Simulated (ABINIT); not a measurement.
**Pb₂P: optical-spectrum calculation (part 1 of 2)**

The run: optical-spectrum calculation of Pb₂P (P6mm, 3 atoms in the cell). Method and program: Kohn-Sham DFT of a periodic cell, RPBE, SPMS NC PBE v1.0, no spin polarisation (ABINIT 10.8.3).

The structure was made by swapping elements on the sites of another compound; it need not be a known phase. The geometry was changed: volume scaled by 0.96.

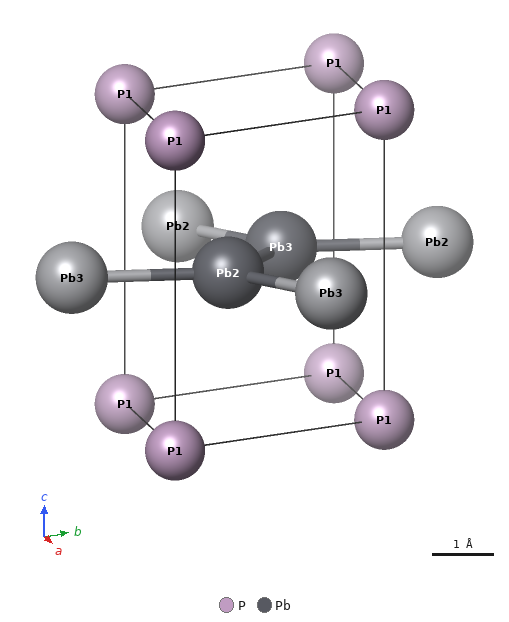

The structure as given in the input (ball-and-stick view of the cell of the calculation, seen slightly off an axis; neighbours outside the cell are drawn fainter; atoms are numbered from 1 in the order of the input). An atom can appear more than once, as a periodic image.

**Input**
```
# Datasets
ndtset 3

# Pseudopotentials
pp_dirpath "./"
pseudos "15_P_5_1.8_1.9_pbe_n_v1.0.psp8, 82_Pb_14_3.0_3.1_pbe_n_v1.0.psp8"

# Structure
acell 8.6247967586 8.6247967521 9.8568598514
rprim
     1.0000000000     0.0000000000     0.0000000000
    -0.5000000004     0.8660254036     0.0000000000
     0.0000000000     0.0000000000     1.0000000000
ntypat 2
znucl 15 82
natom 3
typat 1 2 2
chkprim 0
chksymtnons 0
tolsym 1.0e-6
xred
            0.0            0.0   0.9967861200
            2/3            1/3   0.4876069400
            1/3            2/3   0.4876069400

# Plane-wave basis
ecut 14.0

# k points
ngkpt 8 8 6
nshiftk 1
shiftk 0.0 0.0 0.5
istwfk *1

# Exchange and correlation
ixc 15

# Bands and occupations
occopt 3
tsmear 0.00183747

# SCF cycle
nstep 80
diemix 0.9

# Output
iomode 3
prteig 0
prtebands 0

# Dataset 1: ground state
nband1 21
tolvrs1 1.0e-12
prtden1 1
prtwf1 0
kptopt1 1

# Dataset 2: empty bands at fixed density
iscf2 -3
getden2 1
nband2 32
nbdbuf2 4
tolwfr2 1.0e-12
nstep2 120
prtden2 0
kptopt2 1

# Dataset 3: wave functions and velocity matrix elements in the full zone
optdriver3 8
wfk_task3 "wfk_optics_fullbz"
getwfk3 2
nband3 28
kptopt3 1
prtevk3 1
inclvkb3 2
```

**File optic.abi**
```
&FILES
 ddkfile_1 = 'runo_DS3_1_EVK.nc',
 ddkfile_2 = 'runo_DS3_2_EVK.nc',
 ddkfile_3 = 'runo_DS3_3_EVK.nc',
 wfkfile = 'runo_DS3_WFK.nc'
/
&PARAMETERS
 broadening = 0.001837,
 domega = 0.002,
 maxomega = 0.8,
 scissor = 0.000000,
 tolerance = 0.002
/
&COMPUTATIONS
 num_lin_comp = 2,
 lin_comp = 11,33,
 num_nonlin_comp = 0
/
```

Machine: 1 thread of Intel Xeon (Granite Rapids), 32 GiB of memory available, shared host.

Run as:
```bash
abinit run.abi > log 2>&1
optic optic.abi > optic.log 2>&1
```

**Log**
```
.Version 10.8.3 of ABINIT
 DATASET    1 : space group P6 m m (#183); Bravais hP (primitive hexag.)
================================================================================
 Values of the parameters that define the memory need for DATASET  1.
     intxc =       0    ionmov =       0      iscf =       7    lmnmax =       6
     lnmax =       6     mgfft =      36  mpssoang =       3    mqgrid =    3001
     natom =       3  nloc_mem =       1    nspden =       1   nspinor =       1
    nsppol =       1      nsym =      12    n1xccc =    2501    ntypat =       2
    occopt =       3   xclevel =       2
       mpw =        1606          nfft =       32400          nkpt =          30
================================================================================
================================================================================

 DATASET    2 : space group P6 m m (#183); Bravais hP (primitive hexag.)
================================================================================
 Values of the parameters that define the memory need for DATASET  2.
     intxc =       0    ionmov =       0      iscf =      -3    lmnmax =       6
     lnmax =       6     mgfft =      36  mpssoang =       3    mqgrid =    3001
     natom =       3  nloc_mem =       1    nspden =       1   nspinor =       1
    nsppol =       1      nsym =      12    n1xccc =    2501    ntypat =       2
    occopt =       3   xclevel =       2
       mpw =        1606          nfft =       32400          nkpt =          30
================================================================================
================================================================================

 DATASET    3 : space group P6 m m (#183); Bravais hP (primitive hexag.)
================================================================================
 Values of the parameters that define the memory need for DATASET  3.
     intxc =       0    ionmov =       0      iscf =       7    lmnmax =       6
     lnmax =       6     mgfft =      36  mpssoang =       3    mqgrid =    3001
     natom =       3  nloc_mem =       1    nspden =       1   nspinor =       1
    nsppol =       1      nsym =      12    n1xccc =    2501    ntypat =       2
    occopt =       3   xclevel =       2
       mpw =        1606          nfft =       32400          nkpt =          30
================================================================================
================================================================================

--------------------------------------------------------------------------------
------------- Echo of variables that govern the present computation ------------
--------------------------------------------------------------------------------
 -outvars: echo values of preprocessed input variables --------
            acell      8.6247967586E+00  8.6247967521E+00  9.8568598514E+00 Bohr
              amu      3.09737620E+01  2.07200000E+02
          chkprim           0
      chksymtnons           0
           diemix      9.00000000E-01
             ecut      1.40000000E+01 Hartree
           getden1          0
           getden2          1
           getden3          0
           getwfk1          0
           getwfk2          0
           getwfk3          2
             iscf1          7
             iscf2         -3
             iscf3          7
              ixc          15
           jdtset        1    2    3
         kptrlatt        8    0    0      0    8    0      0    0    6
          kptrlen      5.91411591E+01
            natom           3
            nband1         21
            nband2         32
            nband3         28
           nbdbuf1          0
           nbdbuf2          4
           nbdbuf3          0
           ndtset           3
            ngfft          30      30      36
             nkpt          30
            nstep1         80
            nstep2        120
            nstep3         80
             nsym          12
           ntypat           2
           occopt           3
        optdriver1          0
        optdriver2          0
        optdriver3          8
           prtden1          1
           prtden2          0
           prtden3          1
        prtebands           0
           prteig           0
           prtevk1          0
           prtevk2          0
           prtevk3          1
            prtwf1          0
            prtwf2          1
            prtwf3          1
            rprim      1.0000000000E+00  0.0000000000E+00  0.0000000000E+00
                      -5.0000000040E-01  8.6602540360E-01  0.0000000000E+00
                       0.0000000000E+00  0.0000000000E+00  1.0000000000E+00
           shiftk      0.00000000E+00  0.00000000E+00  5.00000000E-01
          spgroup         183
           tolsym      1.00000000E-06
           tolvrs1     1.00000000E-12
           tolvrs2     0.00000000E+00
           tolvrs3     0.00000000E+00
           tolwfr1     0.00000000E+00
           tolwfr2     1.00000000E-12
           tolwfr3     0.00000000E+00
           tsmear      1.83747000E-03 Hartree
            typat      1  2  2
         wfk_task1          0
         wfk_task2          0
         wfk_task3          7
           xangst      0.0000000000E+00  0.0000000000E+00  5.1992619205E+00
                       2.2820229451E+00  1.3175265604E+00  2.5433702822E+00
                      -7.0528478153E-11  2.6350531208E+00  2.5433702822E+00
            xcart      0.0000000000E+00  0.0000000000E+00  9.8251810867E+00
                       4.3123983792E+00  2.4897643627E+00  4.8062732702E+00
                      -1.3327950779E-10  4.9795287255E+00  4.8062732702E+00
             xred      0.0000000000E+00  0.0000000000E+00  9.9678612000E-01
                       6.6666666667E-01  3.3333333333E-01  4.8760694000E-01
                       3.3333333333E-01  6.6666666667E-01  4.8760694000E-01
            znucl       15.00000   82.00000

================================================================================

 chkinp: Checking input parameters for consistency, jdtset=   1.

 chkinp: Checking input parameters for consistency, jdtset=   2.

 chkinp: Checking input parameters for consistency, jdtset=   3.

================================================================================
== DATASET  1 ==================================================================

--- !DatasetInfo
iteration_state: {dtset: 1, }
dimensions: {natom: 3, nkpt: 30, mband: 21, nsppol: 1, nspinor: 1, nspden: 1, mpw: 1606, }
cutoff_energies: {ecut:  14.0, pawecutdg:  -1.0, }
electrons: {nelect:   3.30000000E+01, charge:   0.00000000E+00, occopt:   3.00000000E+00, tsmear:   1.83747000E-03, }
meta: {optdriver: 0, ionmov: 0, optcell: 0, iscf: 7, paral_kgb: 0, }
...

 Exchange-correlation functional for the present dataset will be:
  GGA: RPBE functional - ixc=15
  Hammer, L. B. Hansen, and J. K. Norskov, PRB 59, 7413 (1999)

 Real(R)+Recip(G) space primitive vectors, cartesian coordinates (Bohr,Bohr^-1):
 R(1)=  8.6247968  0.0000000  0.0000000  G(1)=  0.1159448  0.0669407  0.0000000
 R(2)= -4.3123984  7.4692931  0.0000000  G(2)=  0.0000000  0.1338815  0.0000000
 R(3)=  0.0000000  0.0000000  9.8568599  G(3)=  0.0000000  0.0000000  0.1014522
 Unit cell volume ucvol=  6.3499010E+02 bohr^3
 Angles (23,13,12)=  9.00000000E+01  9.00000000E+01  1.20000000E+02 degrees

 getcut: wavevector=  0.0000  0.0000  0.0000  ngfft=  30  30  36
         ecut(hartree)=     14.000   => boxcut(ratio)=   2.06664

--- Pseudopotential description ------------------------------------------------
- pspini: atom type   1  psp file is ./15_P_5_1.8_1.9_pbe_n_v1.0.psp8
  15.00000   5.00000    211017                znucl, zion, pspdat
    8   11    2    4       600   0.00000      pspcod,pspxc,lmax,lloc,mmax,r2well
    5.99000000000000    5.00000000000000    0.00000000000000   rchrg,fchrg,qchrg
     nproj     2     2     2
     extension_switch     1

- pspini: atom type   2  psp file is ./82_Pb_14_3.0_3.1_pbe_n_v1.0.psp8
  82.00000  14.00000    220801                znucl, zion, pspdat
    8   11    2    4       600   0.00000      pspcod,pspxc,lmax,lloc,mmax,r2well
    5.99000000000000    6.00000000000000    0.00000000000000   rchrg,fchrg,qchrg
     nproj     2     2     2
     extension_switch     1

   3.46571620E+03                                ecore*ucvol(ha*bohr**3)
--------------------------------------------------------------------------------

================================================================================

--- !BeginCycle
iteration_state: {dtset: 1, }
solver: {iscf: 7, nstep: 80, nline: 4, wfoptalg: 0, }
tolerances: {tolvrs: 1.00E-12, }
...

     iter   Etot(hartree)      deltaE(h)  residm     vres2
 ETOT  1  -132.46354736791    -1.325E+02 3.546E-02 1.440E+02
 ETOT  2  -132.50984225418    -4.629E-02 9.004E-03 1.015E+02
 ETOT  3  -132.54708144327    -3.724E-02 6.166E-04 1.849E-01
 ETOT  4  -132.54713903293    -5.759E-05 1.062E-04 9.988E-03
 ETOT  5  -132.54714148578    -2.453E-06 6.891E-05 1.300E-03
 ETOT  6  -132.54714174472    -2.589E-07 7.145E-05 6.470E-05
 ETOT  7  -132.54714175882    -1.411E-08 3.755E-05 2.303E-06
 ETOT  8  -132.54714175946    -6.336E-10 5.943E-05 4.708E-07
 ETOT  9  -132.54714175966    -1.978E-10 1.927E-05 3.220E-08
 ETOT 10  -132.54714175966    -6.963E-12 4.818E-05 3.665E-09
 ETOT 11  -132.54714175966    -3.695E-13 1.304E-05 6.402E-10
 ETOT 12  -132.54714175966    -3.411E-13 3.710E-05 2.890E-11
 ETOT 13  -132.54714175966     1.421E-12 9.753E-06 5.305E-12
 ETOT 14  -132.54714175966    -2.160E-12 2.746E-05 2.494E-14

 At SCF step   14       vres2   =  2.49E-14 < tolvrs=  1.00E-12 =>converged.

 Cartesian components of stress tensor (hartree/bohr^3)
  sigma(1 1)= -6.78143427E-04  sigma(3 2)=  0.00000000E+00
  sigma(2 2)= -6.78143411E-04  sigma(3 1)=  0.00000000E+00
  sigma(3 3)=  3.01633129E-04  sigma(2 1)=  2.11904020E-13

--- !ResultsGS
iteration_state: {dtset: 1, }
comment   : Summary of ground state results
lattice_vectors:
- [  8.6247968,   0.0000000,   0.0000000, ]
- [ -4.3123984,   7.4692931,   0.0000000, ]
- [  0.0000000,   0.0000000,   9.8568599, ]
lattice_lengths: [   8.62480,    8.62480,    9.85686, ]
lattice_angles: [ 90.000,  90.000, 120.000, ] # degrees, (23, 13, 12)
lattice_volume:   6.3499010E+02
convergence: {deltae: -2.160E-12, res2:  2.494E-14, residm:  2.746E-05, diffor: null, }
etotal    :  -1.32547142E+02
entropy   :   0.00000000E+00
fermie    :   1.56604572E-01
cartesian_stress_tensor: # hartree/bohr^3
- [ -6.78143427E-04,   2.11904020E-13,   0.00000000E+00, ]
- [  2.11904020E-13,  -6.78143411E-04,   0.00000000E+00, ]
- [  0.00000000E+00,   0.00000000E+00,   3.01633129E-04, ]
pressure_GPa:   1.0343E+01
xred      :
- [  0.0000E+00,   0.0000E+00,   9.9679E-01,  P]
- [  6.6667E-01,   3.3333E-01,   4.8761E-01, Pb]
- [  3.3333E-01,   6.6667E-01,   4.8761E-01, Pb]
cartesian_forces: # hartree/bohr
- [ -0.00000000E+00,  -0.00000000E+00,   2.21011394E-03, ]
- [  6.39381724E-26,   3.69147211E-26,  -1.10505697E-03, ]
- [ -6.39381724E-26,  -3.69147211E-26,  -1.10505697E-03, ]
force_length_stats: {min:   1.10505697E-03, max:   2.21011394E-03, mean:   1.47340930E-03, }
...
```

The ABINIT run behind this (3 atoms in its input) needed 72 s (wall time) on one thread of Intel Xeon 6975P-C (Granite Rapids). The machine was shared with other jobs, which can slow a run.
